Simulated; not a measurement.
# Bands by layer and vacuum level of monolayer Ta3SBr7

How far below the vacuum do the levels of monolayer Ta3SBr7 lie, and where along the normal do they sit?

Program: an electronic-structure code. Level of theory: DFT, PBEsol, plane-wave PAW, default files, scalar-relativistic, in the first sound run; inputs show where later runs differ. Results are calculated unless marked as measured.

### Step 1. The structure

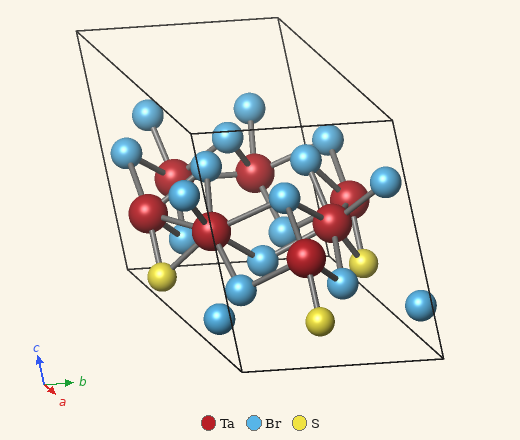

Start, viewed slightly off an axis; tantalum red, bromine blue, sulfur yellow. This picture shows the conventional cell, with its axes. Bonds to atoms that aren't drawn are left out. Some periodic images of atoms are drawn too.

### Step 2. The crystal that the slab is cut from

The crystal itself, as given and without relaxation, is the reference for what the surface changes.

The input, input.yaml:

```yaml
crystal:
  lattice:
    - [6.1717524174, -3.5624584695, 0.0]
    - [6.1717524174, 3.5624584695, 0.0]
    - [-6.1068907217, 0.0, 6.5732601094]
  atoms:
    - { symbol: Ta, position: [0.35354953, 0.75355008, 0.38714285] }
    - { symbol: Ta, position: [0.75355008, 0.35354953, 0.38714285] }
    - { symbol: Ta, position: [0.35313799, 0.35313799, 0.38643] }
    - { symbol: Br, position: [0.78269964, 0.27825907, 0.64580064] }
    - { symbol: Br, position: [0.27825907, 0.78269964, 0.64580064] }
    - { symbol: Br, position: [0.3829468, 0.87778922, 0.17031855] }
    - { symbol: Br, position: [0.87778922, 0.3829468, 0.17031855] }
    - { symbol: Br, position: [0.7833199, 0.7833199, 0.6471442] }
    - { symbol: Br, position: [0.87815997, 0.87815997, 0.17088842] }
    - { symbol: Br, position: [0.25815717, 0.25815717, 0.59841255] }
    - { symbol: S, position: [0.35603068, 0.35603068, 0.12200273] }
kpoints:
  mp_grid: { grid: [4, 4, 4] }
scf:
  occupations: { method: fermi_dirac, width: 0.02 }
  n_extra_bands: 4
hamiltonian:
  xc: pbesol
  pseudopotentials: { kind: paw }
output:
  forces: true
  stress: true
```

Command:

```sh
dft run input.yaml --threads 4 --pin off --max-ram 8192MiB --backend cpu --events-out ev --progress --plain --runs-dir out
```

Numbers of over 12 decimals in the logs are rounded to 6 here.

Log:

```text
scf.n_extra_bands = 4 over 47 filled bands (N_el = 94.0): the run solves 51 bands
Engine: dft, aarch64-unknown-linux-gnu
Pseudopotentials: kind: paw
Pseudopotential: Ta, paw, valence charge 13, recommended cutoff 420 eV (normal), Ta.paw
Pseudopotential: Br, paw, valence charge 7, recommended cutoff 420 eV (normal), Br.paw
Pseudopotential: S, paw, valence charge 6, recommended cutoff 420 eV (normal), S.paw
Functional definition: PBEsol
  exchange = pbesol_x
  correlation = pbesol_c
Crystal: 11 atoms, lattice volume = 289.047 Å³
Basis set: ecut = 420 eV, 5627 PW (Γ), exchange–correlation on 96×96×120 points (8 copies of the dense FFT grid, shifted against one another)
Bands: 51, of which v1, the nominal top of the filled ones, is band 47 counted from 1 (46 counted from 0)
Symmetry: 2 space group operations
Space group: Cm (ITA 8), of the structure as read, at distance tolerance 6.6e-5 Å
k-points: 24 of 64 (time reversal used)
Non-local potential: Ta, projectors of the file, l = 0: 3, l = 1: 2, l = 2: 2, l = 3: 1
Non-local potential: Br, projectors of the file, l = 0: 2, l = 1: 2, l = 2: 2
Non-local potential: S, projectors of the file, l = 0: 2, l = 1: 2, l = 2: 2
PAW form: soft (Blöchl's): semilocal exchange-correlation on the pseudo side does not see the compensation charge
PAW frozen core: Ta, regenerated for the run's functional, and the local potential with it (the file was generated under x = pbe(κ = 0.804, μ = 0.219515), c = pbe(β = 0.066725))
PAW frozen core: Br, regenerated for the run's functional, and the local potential with it (the file was generated under x = pbe(κ = 0.804, μ = 0.219515), c = pbe(β = 0.066725))
PAW frozen core: S, regenerated for the run's functional, and the local potential with it (the file was generated under x = pbe(κ = 0.804, μ = 0.219515), c = pbe(β = 0.066725))
PAW one-centre angular grid: Ta, 590 points (default); XC on 64 Gauss nodes
PAW one-centre angular grid: Br, 110 points (default); XC on 64 Gauss nodes
PAW one-centre angular grid: S, 110 points (default); XC on 64 Gauss nodes
Initial density: superposition of atomic densities (neutral atoms: chi_scale 0, normalization atom), corrected by the library's trained network
Initial wavefunctions: pseudopotential atomic-orbital guess
Functional: x = pbesol(κ = 0.804, μ = 0.123457), c = pbesol(β = 0.046)
SCF iter   1: F=—  HF=-49470.253492 eV  |F-HF|=—  |Δ(HF+E_count)|=         —  Δρ=5.87e-3  dr2=1.36e-1  ethr=1.77e-3  ⟨swp⟩=6.9  Hψ=5603  notcnv=0
preconditioner: auto → Resta (q_TF=auto, 2.262 Å⁻¹)  ε∞=6.4  [insulator: Δε(μ)=0.835 eV  Ē_g=7.852 eV  σ=0.020 eV  W_gap=1.00  n_scr=62 (ndim 8)  ℏωp=18.3 eV  f_vac=0.048  D(μ)=0.00/eV (n_scr^D=0)  ε∞_Penn≈6.4]
SCF iter   2: F=—  HF=-49470.233936 eV  |F-HF|=—  |Δ(HF+E_count)|=   1.96e-2  Δρ=2.96e-3  dr2=2.26e-2  ethr=1.44e-4  ⟨swp⟩=3.4  Hψ=2419  notcnv=0
SCF iter   3: F=—  HF=-49470.231304 eV  |F-HF|=—  |Δ(HF+E_count)|=   2.63e-3  Δρ=9.55e-4  dr2=4.67e-3  ethr=2.41e-5  ⟨swp⟩=2.9  Hψ=2383  notcnv=0
SCF iter   4: F=—  HF=-49470.231309 eV  |F-HF|=—  |Δ(HF+E_count)|=   4.30e-6  Δρ=5.54e-4  dr2=2.79e-3  ethr=4.96e-6  ⟨swp⟩=2.0  Hψ=1939  notcnv=0
SCF iter   5: F=—  HF=-49470.231056 eV  |F-HF|=—  |Δ(HF+E_count)|=   2.52e-4  Δρ=1.85e-4  dr2=1.55e-4  ethr=2.97e-6  ⟨swp⟩=2.1  Hψ=1750  notcnv=0
SCF iter   6: F=—  HF=-49470.231096 eV  |F-HF|=—  |Δ(HF+E_count)|=   4.02e-5  Δρ=4.39e-5  dr2=9.68e-6  ethr=1.65e-7  ⟨swp⟩=2.0  Hψ=1903  notcnv=0
SCF iter   7: F=—  HF=-49470.230963 eV  |F-HF|=—  |Δ(HF+E_count)|=   1.33e-4  Δρ=1.34e-5  dr2=1.21e-6  ethr=1.03e-8  ⟨swp⟩=2.0  Hψ=2033  notcnv=0
SCF iter   8: F=—  HF=-49470.230964 eV  |F-HF|=—  |Δ(HF+E_count)|=   1.00e-6  Δρ=4.13e-6  dr2=1.19e-7  ethr=1.28e-9  ⟨swp⟩=2.0  Hψ=1876  notcnv=0
SCF iter   9: F=-49470.230964 eV  HF=-49470.230964 eV  |F-HF|=1.01e-8  |Δ(HF+E_count)|=   1.20e-7  Δρ=1.44e-6  dr2=1.41e-8  ethr=1.06e-10  ⟨swp⟩=5.0  Hψ=5018  notcnv=0
SCF 1 converged in 9 iterations: F = -49470.230964 eV  dr2 = 1.41e-8
  greatest PAW one-centre occupation: 1.000 electrons in one spin orbital (limit 2), on the Ta atom at site 1 (counted from 0), in its partial waves of l = 0
SCF converged after 9 iterations
Free energy (F): -49470.230964 eV
Harris-Foulkes:  -49470.230964 eV  (|F-HF|=1.01e-8)
Internal energy: -49470.230964 eV  (E = F + TS)
E sigma→0 (E₀):  -49470.230964 eV
Fermi energy:    7.156682 eV
--- Per-component energies (eV) ---
  E_band       = -820.450920
  E_kinetic    = 2137.884446
  E_local      = -6253.361838  (includes V_loc(G=0)·N_el)
  E_nonlocal   = 574.324396
  E_hartree    = 2288.440339
  E_xc         = -2575.580126
  E_vxc        = -1423.096310  (∫ρ·V_xc dr)
  E_paw        = -40822.559975  (= ΣΔE_a)
  E_vpaw       = -433.081296  (= ΣTr[D̂ρ^β])
  E_aug_tail   = 0.000434  (compensation charges beyond the density's cutoff)
  E_ewald      = -4820.727423
  E_core_change = 1.348781  (= ΣΔE_core)
  E_smearing   = -0.000000  (= −TS)
  E_closure    = -0.000000  (closes the sum)
  Σ components = -49470.230964   (vs F -49470.230964, Δ=0.00e0)
--- Forces (eV/Å), atoms counted from 1 ---
  atom   1  Ta     0.13243676     0.23078320     0.05684118
  atom   2  Ta     0.13243676    -0.23078320     0.05684118
  atom   3  Ta    -0.26726091    -0.00000000     0.07388664
  atom   4  Br     0.06668318     0.10866955    -0.22340370
  atom   5  Br     0.06668318    -0.10866955    -0.22340370
  atom   6  Br    -0.03467050     0.05746391     0.20858979
  atom   7  Br    -0.03467050    -0.05746391     0.20858979
  atom   8  Br    -0.13230777    -0.00000000    -0.23550638
  atom   9  Br     0.07376907     0.00000000     0.19318582
  atom  10  Br    -0.00221879     0.00000000    -0.28341518
  atom  11  S     -0.00084820    -0.00000000     0.16775979
  max |Σ_I F_I| component: 3.48e-5 eV/Å
--- Stress (GPa, compression-positive) ---
       -2.130823       0.000000      -0.008240
        0.000000      -2.139926      -0.000000
       -0.008240      -0.000000      -1.661097
  P = ⅓ Tr σ = -1.9773 GPa (-19.773 kbar)
```

The job ended after 7.2 s (4 threads of Arm Neoverse V2, shared host; peak memory 0.75 GiB).

Reading the cycles: dr2 is the Hartree energy of the density residual (eV), the measure of convergence; HF is the Harris–Foulkes estimate of the energy, which meets the free energy F at convergence.

Numbers from this step:

```yaml
free_energy: -49470.2310 eV
fermi_energy: 7.157 eV
gap_by_band_count: 0.7977 eV
symmetry_operations: 2
pressure: -1.977 GPa
```

Forces of up to 0.28 eV/Å remain, so this geometry is not at rest at this level. At -2.0 GPa the cell is away from the equilibrium volume of this level: left free, it would shrink.

(Part 1 of 4 ends here.)

[Logs are printed without paths, hosts, clocks, repeated set-up lines and the standing remarks that a program may print on its own settings, such as how far it seeks lower states.]

[Hosts, paths, dates, database ids (printed as entryN), source tags and the programs' standing remarks are cut or masked in the printed files.]

[Maps of the electrostatic potential energy from the program leave out the sawtooth potential of an applied field or a dipole correction, so their vacuum need not be flat; work functions include it.]
